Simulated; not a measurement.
# Ru_C in C (Fd-3m), charge +1

Aim: the structure, spin and electronic states of Ru_C in C (Fd-3m) with charge +1. The model is a cell of 128 host atoms with 1 C taken out and 1 Ru put in.

Program: an electronic-structure code. Level of theory: plane-wave PAW DFT, PBEsol; relaxation and single points of a defect supercell at fixed charge in a uniform background. Results are calculated unless marked as measured.

## Step 1: Set-up

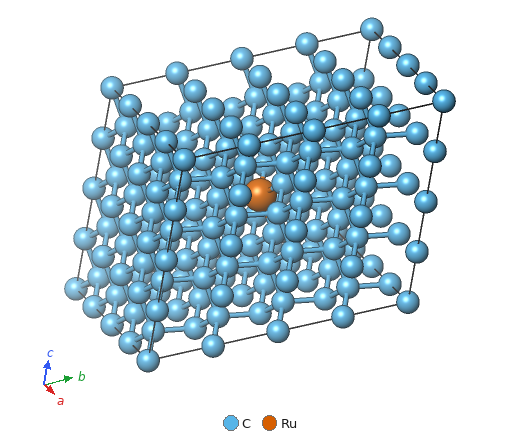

The cell as given, slightly off an axis (carbon blue, ruthenium orange). Bonds to atoms that aren't drawn are left out. Some periodic images of atoms are drawn too.

The cell holds 128 atoms: 127 C and 1 Ru. Cell: a = 10.052 Å, b = 10.052 Å, c = 10.052 Å, α = 60.0°, β = 60.0°, γ = 60.0°. It derives from C (space group Fd-3m). Nearest the centre at fractional (0.500, 0.500, 0.500): Ru85 at 0.00 Å, C86 at 1.54 Å, C54 at 1.54 Å, C78 at 1.54 Å, C84 at 1.54 Å, C53 at 2.51 Å, C55 at 2.51 Å, C83 at 2.51 Å. The cell carries charge +1.

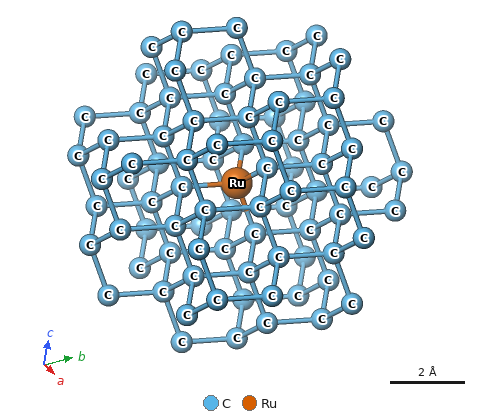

The atoms within 5 Å of the centre.

Screening for the image-charge correction: ε∞ = 5.87, ε0 = 5.87, from a response run on this crystal (DFPT, PBEsol) at that run's own cell.

The cell's shortest repeat is 10.1 Å.

The run is spin-polarised, with the moment locked to 1 μB.

## Step 2: Geometry, PBEsol

Random displacements of about 0.05 Å break the site symmetry at the start, so that the relaxation can reach a distorted minimum if there is one. Forces are taken at one point at (¼, ¼, ¼). The cell holds 1 electron fewer than the neutral one, with a uniform background that keeps it neutral on the whole. The electron count is odd, so at least one spin is unpaired; this run locks the moment at 1 μB.

File qp1_M1.relax/input.yaml:

```yaml
crystal:
  lattice:
    - [0.0, 1.77688093, 1.77688093]
    - [1.77688093, 0.0, 1.77688093]
    - [1.77688093, 1.77688093, 0.0]
  atoms:
    - { symbol: C, position: [0.0, 0.0, 0.0] }
    - { symbol: C, position: [0.25, 0.25, 0.25] }
  supercell: [4, 4, 4]
  defects: [{ substitution: { at: 84, symbol: Ru } }]
total_charge: 1
basis:
  ecutwfc: 420
  xc_grid: 2
hamiltonian:
  xc: pbesol
  pseudopotentials: { kind: paw, paw: { folder: soft_1 }, xc_functional: pbe }
kpoints:
  mp_grid: { grid: [1, 1, 1], shift: [0.25, 0.25, 0.25] }
magnetization:
  spin_polarized: true
  initial_magnetization: 1
  spin_locking: { lock_magnetization: hard }
scf:
  occupations: { method: fixed }
  max_iter: 100
output:
  forces: true
  charged_corrections: { epsilon: 5.87, static_epsilon: 5.87 }
relax:
  f_tol: 0.02
  max_steps: 80
  random_displacement: { amplitude: 0.05, seed: 6576 }
checkpoint:
  write: "../qp1_M1.relax.run"
  compress: false
  write_wavefunctions: true
  write_every: 100000
```

Launch:

```console
> dft run input.yaml --threads 4 --pin off --max-ram 7536MiB --backend cpu --events-out ev --progress --plain --runs-dir out
```

Numbers of over 12 decimals in the logs are rounded to 6 here.

The log of the run:

```text
[... repeated set-up lines and file paths are left out, and long positions are rounded to six places ...]
Engine: dft, aarch64-unknown-linux-gnu
Pseudopotentials: kind: paw
Pseudopotential: C, paw, valence charge 4, recommended cutoff 420 eV (normal), soft_1/C.paw
Pseudopotential: Ru, paw, valence charge 16, recommended cutoff 420 eV (normal), soft_1/Ru.paw
Functional definition: PBEsol
  exchange = pbesol_x
  correlation = pbesol_c
Crystal: 128 atoms, lattice volume = 718.100 Å³
Basis set: ecut = 420 eV, 14163 PW (Γ), exchange–correlation on 144×144×144 points (8 copies of the dense FFT grid, shifted against one another)
Bands: 390, of which v1, the nominal top of the filled ones, is band 262 counted from 1 (261 counted from 0)
Symmetry: 1 space group operations
k-points: 1
Non-local potential: C, projectors of the file, l = 0: 2, l = 1: 2, l = 2: 1
Non-local potential: Ru, projectors of the file, l = 0: 3, l = 1: 2, l = 2: 2, l = 3: 1
PAW form: soft (Blöchl's): semilocal exchange-correlation on the pseudo side does not see the compensation charge
PAW frozen core: C, regenerated for the run's functional, and the local potential with it (the file was generated under x = pbe(κ = 0.804, μ = 0.219515), c = pbe(β = 0.066725))
PAW frozen core: Ru, regenerated for the run's functional, and the local potential with it (the file was generated under x = pbe(κ = 0.804, μ = 0.219515), c = pbe(β = 0.066725))
PAW one-centre angular grid: C, 110 points (default); XC on 64 Gauss nodes
PAW one-centre angular grid: Ru, 590 points (default); XC on 64 Gauss nodes
Initial density: superposition of atomic densities (chi_scale 0.1, normalization cell)
Starting moments: Σ|m| = 1 μB on 128 of 128 sites
Initial wavefunctions: pseudopotential atomic-orbital guess
Functional: x = pbesol(κ = 0.804, μ = 0.123457), c = pbesol(β = 0.046)
SCF iter   1: F=—  HF=-37167.850036 eV  |F-HF|=—  |Δ(HF+E_count)|=         —  Δρ=7.19e-2 (↑7.19e-2 ↓7.15e-2)  dr2=1.04e2  dr2_m=1.59e-2  M=1.000 μB ∫|m|=1.001 μB  β_m=0.30  ethr=3.10e-3  ⟨swp⟩=4.0  Hψ=2632  notcnv=0  defer=244
preconditioner: auto → Resta (q_TF=auto, 2.588 Å⁻¹)  ε∞=4.4  [insulator: Δε(μ)=0.075 eV  Ē_g=17.123 eV  n_scr=180 (ndim 8)  ℏωp=31.4 eV  f_vac=0.000  ε∞_Penn≈4.4]
spin=Collinear: Resta preconditioning applied to the charge; magnetization (m = ρ↑ − ρ↓) channel mixes plain (no charge-response kernel on spin).
SCF iter   2: F=—  HF=-37148.783245 eV  |F-HF|=—  |Δ(HF+E_count)|=    1.91e1  Δρ=5.17e-2 (↑5.17e-2 ↓5.12e-2)  dr2=5.43e1  dr2_m=6.16e-3  M=1.000 μB ∫|m|=1.008 μB  β_m=0.65  ethr=3.10e-3  ⟨swp⟩=3.0  Hψ=1324  notcnv=0  defer=244
SCF iter   3: F=—  HF=-37128.514766 eV  |F-HF|=—  |Δ(HF+E_count)|=    2.03e1  Δρ=1.78e-2 (↑6.52e-3 ↓1.78e-2)  dr2=7.73e0  dr2_m=3.12e-1  M=1.000 μB ∫|m|=1.099 μB  β_m=0.54  ethr=3.10e-3  ⟨swp⟩=3.0  Hψ=1881  notcnv=0  defer=248
SCF iter   4: F=—  HF=-37127.691063 eV  |F-HF|=—  |Δ(HF+E_count)|=   8.24e-1  Δρ=4.28e-3 (↑3.58e-3 ↓4.28e-3)  dr2=2.62e-1  dr2_m=6.39e-3  M=1.000 μB ∫|m|=1.050 μB  β_m=0.63  ethr=1.48e-3  ⟨swp⟩=3.0  Hψ=1330  notcnv=0  defer=246
SCF iter   5: F=—  HF=-37127.777297 eV  |F-HF|=—  |Δ(HF+E_count)|=   8.62e-2  Δρ=1.79e-3 (↑1.30e-3 ↓1.79e-3)  dr2=4.76e-2  dr2_m=2.45e-3  M=1.000 μB ∫|m|=1.052 μB  β_m=0.79  ethr=5.01e-5  ⟨swp⟩=2.0  Hψ=807  notcnv=0  defer=253
SCF iter   6: F=—  HF=-37127.794071 eV  |F-HF|=—  |Δ(HF+E_count)|=   1.68e-2  Δρ=5.65e-4 (↑2.75e-4 ↓5.65e-4)  dr2=5.17e-3  dr2_m=3.43e-4  M=1.000 μB ∫|m|=1.054 μB  β_m=0.76  ethr=9.10e-6  ⟨swp⟩=3.5  Hψ=1110  notcnv=0  defer=253
SCF iter   7: F=—  HF=-37127.793164 eV  |F-HF|=—  |Δ(HF+E_count)|=   9.06e-4  Δρ=2.26e-4 (↑6.17e-5 ↓2.26e-4)  dr2=7.13e-4  dr2_m=9.00e-5  M=1.000 μB ∫|m|=1.054 μB  β_m=0.88  ethr=9.89e-7  ⟨swp⟩=2.0  Hψ=1305  notcnv=0  defer=253
SCF iter   8: F=—  HF=-37127.793114 eV  |F-HF|=—  |Δ(HF+E_count)|=   5.08e-5  Δρ=5.24e-5 (↑1.79e-5 ↓5.24e-5)  dr2=4.09e-5  dr2_m=4.58e-6  M=1.000 μB ∫|m|=1.055 μB  β_m=0.90  ethr=1.36e-7  ⟨swp⟩=2.5  Hψ=910  notcnv=0  defer=253
SCF iter   9: F=—  HF=-37127.793108 eV  |F-HF|=—  |Δ(HF+E_count)|=   5.83e-6  Δρ=1.58e-5 (↑5.18e-6 ↓1.58e-5)  dr2=3.39e-6  dr2_m=4.20e-7  M=1.000 μB ∫|m|=1.055 μB  β_m=0.94  ethr=1.91e-9  ⟨swp⟩=4.0  Hψ=2062  notcnv=0
SCF iter  10: F=-37127.793107 eV  HF=-37127.793107 eV  |F-HF|=2.16e-7  |Δ(HF+E_count)|=   3.54e-7  Δρ=3.49e-6 (↑1.82e-6 ↓3.49e-6)  dr2=2.54e-7  dr2_m=1.34e-8  M=1.000 μB ∫|m|=1.055 μB  ethr=6.49e-10  ⟨swp⟩=3.0  Hψ=1617  notcnv=0
SCF 1 converged in 10 iterations: F = -37127.793107 eV  dr2 = 2.54e-7
  greatest PAW one-centre occupation: 1.000 electrons in one spin orbital (limit 2), on the Ru atom at site 84 (counted from 0), in its partial waves of l = 0
relax step   1: F+E_penalty+E_count = -37127.79310720 eV  Δ(F+E_penalty+E_count) = +0.000e0 eV  max|allowed force component| = 1.582e1 eV/Å  Δτ_max = 0.0000 Å  (10 SCF iters, dr2 threshold 1.00e-5 eV, accepted)
[... the SCF cycles and remarks between the steps are left out from here to the last step ...]
relax step   2: F+E_penalty+E_count = -37141.76565823 eV  Δ(F+E_penalty+E_count) = -1.397e1 eV  max|allowed force component| = 5.567e0 eV/Å  Δτ_max = 0.1739 Å  (16 SCF iters, dr2 threshold 1.00e-4 eV, accepted)
relax step   3: F+E_penalty+E_count = -37144.36459144 eV  Δ(F+E_penalty+E_count) = -2.599e0 eV  max|allowed force component| = 1.231e0 eV/Å  Δτ_max = 0.1086 Å  (37 SCF iters, dr2 threshold 1.00e-4 eV, accepted)
relax step   4: F+E_penalty+E_count = -37144.45928583 eV  Δ(F+E_penalty+E_count) = -9.469e-2 eV  max|allowed force component| = 2.265e-1 eV/Å  Δτ_max = 0.0566 Å  (17 SCF iters, dr2 threshold 9.47e-5 eV, accepted)
relax step   5: F+E_penalty+E_count = -37144.44248923 eV  Δ(F+E_penalty+E_count) = +1.680e-2 eV  max|allowed force component| = 4.557e-1 eV/Å  Δτ_max = 0.0503 Å  (20 SCF iters, dr2 threshold 3.21e-6 eV, rejected (line search))
relax step   6: F+E_penalty+E_count = -37144.46531718 eV  Δ(F+E_penalty+E_count) = -6.031e-3 eV  max|allowed force component| = 5.100e-2 eV/Å  Δτ_max = 0.0149 Å  (17 SCF iters, accepted)
relax step   7: F+E_penalty+E_count = -37144.46571180 eV  Δ(F+E_penalty+E_count) = -3.946e-4 eV  max|allowed force component| = 5.644e-2 eV/Å  Δτ_max = 0.0025 Å  (13 SCF iters, accepted)
relax step   8: F+E_penalty+E_count = -37144.46529739 eV  Δ(F+E_penalty+E_count) = +4.144e-4 eV  max|allowed force component| = 1.030e-1 eV/Å  Δτ_max = 0.0119 Å  (12 SCF iters, rejected (line search))
relax step   9: F+E_penalty+E_count = -37144.46641510 eV  Δ(F+E_penalty+E_count) = -7.033e-4 eV  max|allowed force component| = 3.956e-2 eV/Å  Δτ_max = 0.0040 Å  (13 SCF iters, accepted)
relax step  10: F+E_penalty+E_count = -37144.46225394 eV  Δ(F+E_penalty+E_count) = +4.161e-3 eV  max|allowed force component| = 1.619e-1 eV/Å  Δτ_max = 0.0130 Å  (10 SCF iters, dr2 threshold 7.68e-7 eV, rejected (line search))
relax step  11: F+E_penalty+E_count = -37144.46666880 eV  Δ(F+E_penalty+E_count) = -2.537e-4 eV  max|allowed force component| = 1.755e-2 eV/Å  Δτ_max = 0.0025 Å  (16 SCF iters, accepted)
relax step  12: F+E_penalty+E_count = -37144.46667946 eV  Δ(F+E_penalty+E_count) = -1.065e-5 eV  max|allowed force component| = 2.133e-2 eV/Å  Δτ_max = 0.0017 Å  (10 SCF iters, accepted)
SCF iter   1: F=—  HF=-37144.467466 eV  |F-HF|=—  |Δ(HF+E_count)|=         —  Δρ=1.48e-4 (↑3.89e-5 ↓1.48e-4)  dr2=3.15e-4  dr2_m=3.36e-5  M=1.000 μB ∫|m|=1.070 μB  β_m=0.30  ethr=1.02e-6  ⟨swp⟩=4.0  Hψ=951  notcnv=0  defer=247
SCF iter   2: F=—  HF=-37144.467544 eV  |F-HF|=—  |Δ(HF+E_count)|=   7.79e-5  Δρ=6.01e-4 (↑3.61e-5 ↓6.01e-4)  dr2=5.80e-3  dr2_m=5.61e-4  M=1.000 μB ∫|m|=1.071 μB  β_m=0.30  ethr=6.01e-8  ⟨swp⟩=2.0  Hψ=1315  notcnv=0  defer=244
SCF iter   3: F=—  HF=-37144.467471 eV  |F-HF|=—  |Δ(HF+E_count)|=   7.25e-5  Δρ=9.08e-5 (↑2.41e-5 ↓9.08e-5)  dr2=1.23e-4  dr2_m=1.26e-5  M=1.000 μB ∫|m|=1.070 μB  β_m=0.28  ethr=6.01e-8  ⟨swp⟩=2.0  Hψ=1055  notcnv=0  defer=244
SCF iter   4: F=—  HF=-37144.467443 eV  |F-HF|=—  |Δ(HF+E_count)|=   2.79e-5  Δρ=4.64e-5 (↑1.61e-5 ↓4.64e-5)  dr2=1.01e-5  dr2_m=3.18e-6  M=1.000 μB ∫|m|=1.070 μB  β_m=0.25  ethr=2.35e-8  ⟨swp⟩=1.0  Hψ=536  notcnv=0  defer=244
SCF iter   5: F=—  HF=-37144.466715 eV  |F-HF|=—  |Δ(HF+E_count)|=   7.28e-4  Δρ=6.44e-6 (↑5.28e-6 ↓6.44e-6)  dr2=6.95e-7  dr2_m=3.22e-8  M=1.000 μB ∫|m|=1.070 μB  β_m=0.39  ethr=1.94e-9  ⟨swp⟩=3.0  Hψ=1058  notcnv=0  defer=244
SCF iter   6: F=—  HF=-37144.466715 eV  |F-HF|=—  |Δ(HF+E_count)|=   1.28e-7  Δρ=4.43e-6 (↑1.45e-6 ↓4.43e-6)  dr2=1.90e-7  dr2_m=2.84e-8  M=1.000 μB ∫|m|=1.070 μB  β_m=0.47  ethr=1.33e-10  ⟨swp⟩=2.5  Hψ=1058  notcnv=0  defer=244
iter 7 did not close the SCF: its close was put off for a magnetic moment that had not settled (scf_convergence_deferred on its scf_iter line)
SCF iter   7: F=-37144.466715 eV  HF=-37144.466715 eV  |F-HF|=1.78e-8  |Δ(HF+E_count)|=   2.12e-8  Δρ=2.05e-6 (↑4.24e-7 ↓2.05e-6)  dr2=2.81e-8  dr2_m=7.06e-9  M=1.000 μB ∫|m|=1.070 μB  β_m=0.67  ethr=1.91e-11  ⟨swp⟩=4.0  Hψ=1837  notcnv=0
iter 8 did not close the SCF: its close was put off for a magnetic moment that had not settled (scf_convergence_deferred on its scf_iter line)
SCF iter   8: F=-37144.466715 eV  HF=-37144.466715 eV  |F-HF|=5.60e-9  |Δ(HF+E_count)|=  5.46e-10  Δρ=6.75e-7 (↑1.09e-7 ↓6.75e-7)  dr2=6.66e-9  dr2_m=7.42e-10  M=1.000 μB ∫|m|=1.070 μB  β_m=0.72  ethr=5.37e-12  ⟨swp⟩=1.0  Hψ=1582  notcnv=0
SCF iter   9: F=-37144.466715 eV  HF=-37144.466715 eV  |F-HF|=7.28e-11  |Δ(HF+E_count)|=  8.73e-11  Δρ=1.50e-7 (↑2.96e-8 ↓1.50e-7)  dr2=1.16e-10  dr2_m=3.50e-11  M=1.000 μB ∫|m|=1.070 μB  ethr=1.27e-12  ⟨swp⟩=1.0  Hψ=1327  notcnv=0
SCF 13 converged in 9 iterations: F = -37144.466715 eV  dr2 = 1.16e-10
relax step  13: F+E_penalty+E_count = -37144.46671473 eV  Δ(F+E_penalty+E_count) = -3.527e-5 eV  max|allowed force component| = 5.357e-3 eV/Å  Δτ_max = 0.0005 Å  (9 SCF iters, accepted)
NSCF: frozen V_eff on 1 k-points
the band table was solved once a step of the walk had ended and its energy, with any forces and stress, was formed, with the checks that follow a solve (3623 applications of the Hamiltonian). They found nothing against the state; [...]
SCF converged after 9 iterations
Stability checked in part: among states of this total moment the steps that led to this state did not find it unstable. No probe was made; neither looks for a lower state of another moment (fixed_total_moment; see scf.lower_state_search)
Magnetization: 1.0000 μB (262.0000 up, 261.0000 down)
Absolute magnetization: 1.0727 μB (∫|ρ↑−ρ↓|, with the PAW one-centre terms)
Spin contamination: 0.0011 ħ² per cell (⟨S²⟩ above its minimum at these occupations)
Per-site moments (μB) at R_I (Å): [(0.00218536, 0.633973), (0.0017479, 0.633836), (0.00224432, 0.633678), [... 125 left out ...]
Free energy (F): -37144.466715 eV
Harris-Foulkes:  -37144.466715 eV  (|F-HF|=7.28e-11)
Internal energy: -37144.466715 eV  (E = F + TS)
E sigma→0 (E₀):  -37144.466715 eV
Fermi energy:    13.627597 (↑ 13.590876, ↓ 13.627597) eV
--- Per-component energies (eV) ---
  E_band       = 2220.788913
  E_kinetic    = 11925.902221
  E_local      = -8987.497502  (includes V_loc(G=0)·N_el)
  E_nonlocal   = 3345.925426
  E_hartree    = 2454.054277
  E_xc         = -6197.247896
  E_vxc        = -7682.982903  (∫ρ·V_xc dr)
  E_paw        = -15649.460163  (= ΣΔE_a)
  E_vpaw       = -1288.670472  (= ΣTr[D̂ρ^β])
  E_aug_tail   = 0.003255  (compensation charges beyond the density's cutoff)
  E_ewald      = -24039.079391
  E_core_change = 2.933058  (= ΣΔE_core)
  E_smearing   = -0.000000  (= −TS)
  E_closure    = 0.000000  (closes the sum)
  E_deformation_potential = 22.219496  (in the stress; not in F)
  Σ components = -37144.466715   (vs F -37144.466715, Δ=0.00e0)
--- Forces (eV/Å), atoms counted from 1 ---
  atom   1  C      0.00012424    -0.00003222     0.00022292
  atom   2  C      0.00010659     0.00077225    -0.00003272
  [... 50 atoms left out ...]
  atom  53  C      0.00187923    -0.00155792     0.00019890
  atom  54  C     -0.00147669     0.00007892     0.00066978
  atom  55  C      0.00010929    -0.00252215    -0.00132916
  [... 5 atoms left out ...]
  atom  61  C      0.00155432    -0.00351082    -0.00179969
  [... 16 atoms left out ...]
  atom  78  C     -0.00081270    -0.00055047    -0.00016672
  atom  79  C      0.00095878     0.00074884    -0.00245050
  [... 4 atoms left out ...]
  atom  84  C     -0.00100564    -0.00509187    -0.00182179
  atom  85  Ru    -0.00407349     0.00301040     0.00351683
  atom  86  C      0.00200127     0.00124436    -0.00535731
  atom  87  C      0.00040881     0.00105788     0.00366978
  [... 41 atoms left out ...]
  max |Σ_I F_I| component: 7.29e-6 eV/Å
--- Charged-cell corrections in eV (Makov–Payne, q = +1.000 e, ε = 5.870) ---
  F (periodic)     = -37144.466715  (uncorrected; the corrections below are reported, never added to it)
  E_corr1          = +0.395605  (monopole, q²α_M/2εL)
  F Makov-Payne    = -37144.071110  (F + E_corr1; no measured alignment; for a localised charge, not one spread in a band: unchecked)
  no potential alignment in this run, which stands beside a crystal: run the host's input off dft write-host-input, and read the two finished runs by dft place-levels (neither reads a slab, a wire or a sheet, whose cell leaves a vacuum)
--- Band table (eV) ---
  k-point 0 ↑: bands = ["-58.2754", "-28.9969", "-28.4854", "-28.4478", [... 382 left out ...] "24.7391", "24.7415", "24.8152", "24.8292"]
  k-point 0 ↓: bands = ["-57.9376", "-28.4414", "-28.2329", "-28.2050", [... 382 left out ...] "24.7471", "24.7474", "24.8254", "24.8352"]
--- Relaxed structure (13 steps of the walk, 10 accepted, 0 SCFs on fresh bases) ---
  F+E_penalty+E_count = -37144.46671473 eV   max|allowed force component| = 5.357e-3 eV/Å
  atoms:
    - { symbol: C, position: [0.000553, -0.000211, -0.000113] }
    - { symbol: C, position: [0.063086, 0.062323, 0.062212] }
    [... 50 atoms left out ...]
    - { symbol: C, position: [0.243545, 0.500415, 0.501201] }
    - { symbol: C, position: [0.277629, 0.574005, 0.574504] }
    - { symbol: C, position: [0.244286, 0.500384, 0.754634] }
    [... 5 atoms left out ...]
    - { symbol: C, position: [0.245509, 0.754053, 0.500220] }
    [... 16 atoms left out ...]
    - { symbol: C, position: [0.574751, 0.276921, 0.574482] }
    - { symbol: C, position: [0.501155, 0.243526, 0.754619] }
    [... 4 atoms left out ...]
    - { symbol: C, position: [0.575401, 0.574620, 0.278825] }
    - { symbol: Ru, position: [0.498538, 0.497854, 0.499956] }
    - { symbol: C, position: [0.574305, 0.573533, 0.570397] }
    - { symbol: C, position: [0.501004, 0.500242, 0.753652] }
    [... 41 atoms left out ...]
```

Elapsed: 11 min, on 4 threads of Arm Neoverse V1, shared host; peak memory 3.4 GiB.

Step by step:

```csv
step,energy less that of the first step (eV),largest force component (eV/Å)
1,0.0000,15.8209
2,-13.9726,5.5670
3,-16.5715,1.2309
4,-16.6662,0.2265
5,-16.6494,0.4557
6,-16.6722,0.0510
7,-16.6726,0.0564
8,-16.6722,0.1030
9,-16.6733,0.0396
10,-16.6691,0.1619
11,-16.6736,0.0176
12,-16.6736,0.0213
13,-16.6736,0.0054
```

Relaxation steps 5, 8, 10 were tried and not accepted.

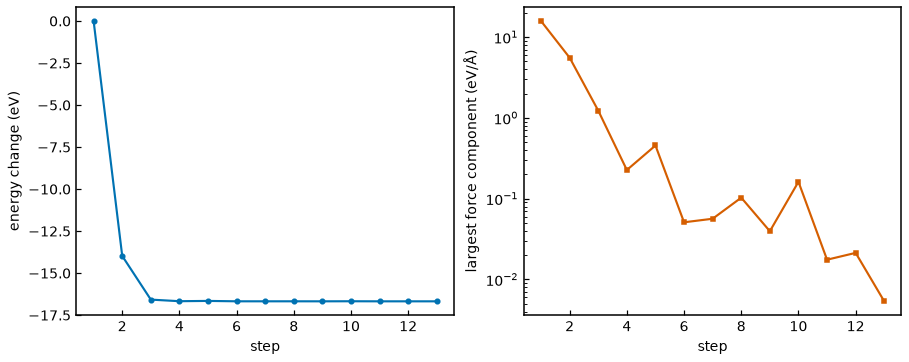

Energy and largest force along the relaxation.

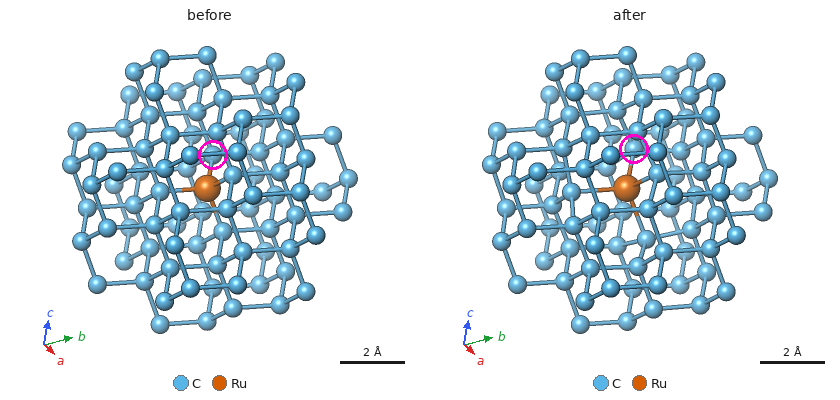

Before and after: the atoms that start within 5 Å of the centre. C54, which moves most, is ringed if it is among them.

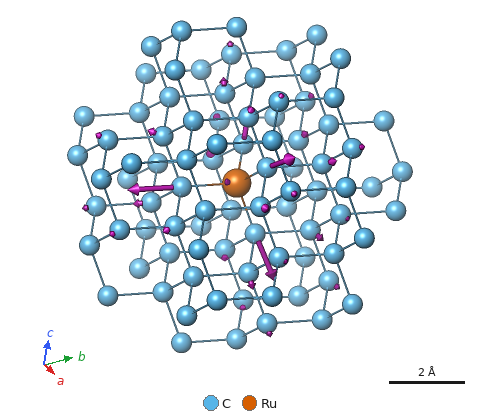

Displacements in the relaxation from the typed sites near the centre, exaggerated, the mean shift taken out; the longest in the cell stands for 0.29 Å.

The atoms that moved most (Å, from the sites as typed, ahead of the random displacement, the mean shift of all atoms taken out):

```csv
atom,dx,dy,dz,length
C54,0.170,-0.165,-0.169,0.291
C78,-0.165,0.170,-0.169,0.291
C84,-0.150,-0.150,0.175,0.275
C86,0.137,0.137,0.159,0.251
C53,0.014,-0.040,-0.046,0.062
C77,-0.040,0.014,-0.046,0.062
C55,0.039,-0.010,-0.041,0.057
C79,-0.010,0.038,-0.041,0.057
```

The largest force component ends at 0.0054 eV/Å, within the tolerance of 0.02 eV/Å. The energy fell by 16.67 eV, counted from the randomly displaced start.

Neighbours of Ru85 at the end:

```csv
atom,distance (Å)
C54,1.813
C78,1.813
C84,1.816
C86,1.821
C83,2.536
C53,2.544
C77,2.544
C55,2.558
C79,2.558
C61,2.559
C109,2.560
C87,2.575
C91,2.579
C115,2.580
C93,2.598
C117,2.598
```

[end of part 1 of 2]

[Logs are printed without paths, hosts, clocks, repeated set-up lines and the standing remarks that a program may print on its own settings, such as how far it seeks lower states.]

[Hosts, paths, dates, database ids (printed as entryN), source tags and the programs' standing remarks are cut or masked in the printed files.]

[A defect's name tells the site on which it was built; relaxed atoms can leave that site.]

[For some hosts the program warned that the k-mesh of the response run may be too coarse for force constants and the static dielectric constant; such warnings are not shown here.]
